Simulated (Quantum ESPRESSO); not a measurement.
# RbNO₃: electron bands

RbNO₃ (space group R3m, No. 160); a = 5.639 Å and c = 10.381 Å. These bands were computed with LDA in Quantum ESPRESSO (a plane-wave cutoff of 544 eV and 6 × 6 × 6 k-points). Dots are the computed points. Zero is the top of the valence band.

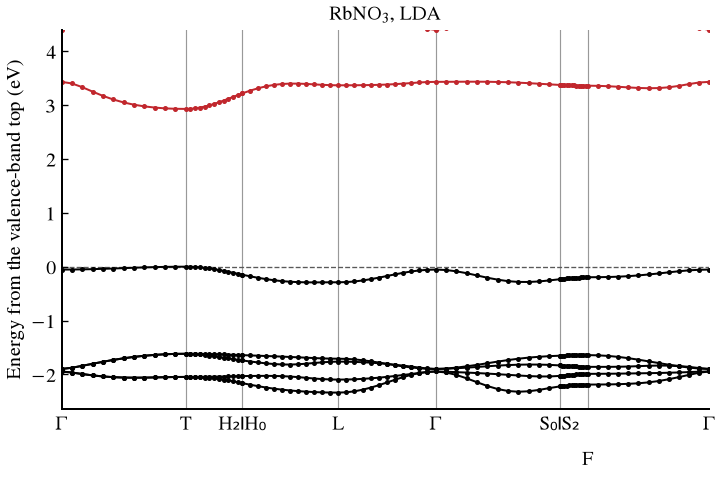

Both band edges lie at T on this path. The smallest gap on the path, 2.93 eV, is a vertical one to within 0.01 eV. The uppermost valence band stands alone and spans 0.3 eV. A gap of 1.3 eV parts them from the next set. Gaps from LDA tend to fall short of measured ones, often by a third or more. The run says nothing on whether this crystal structure is the stable one.

```
point  highest filled (eV)  lowest empty (eV)  difference (eV)
    Γ                −0.05               3.43             3.48
    T                 0.00               2.93             2.93
   H₂                −0.15               3.22             3.37
   H₀                −0.15               3.22             3.37
    L                −0.29               3.37             3.66
   S₀                −0.23               3.37             3.61
   S₂                −0.23               3.37             3.61
    F                −0.20               3.36             3.56
```

Cost of the run (Quantum ESPRESSO's pw.x, bands at fixed density, LDA, RbNO3, 5 atoms, cutoff 544.2 eV): 22 s of wall time on 4 MPI ranks of Arm Neoverse V1, shared host. The earlier runs whose files it reads are not counted.

[This study's Quantum ESPRESSO runs used version 7.5.]
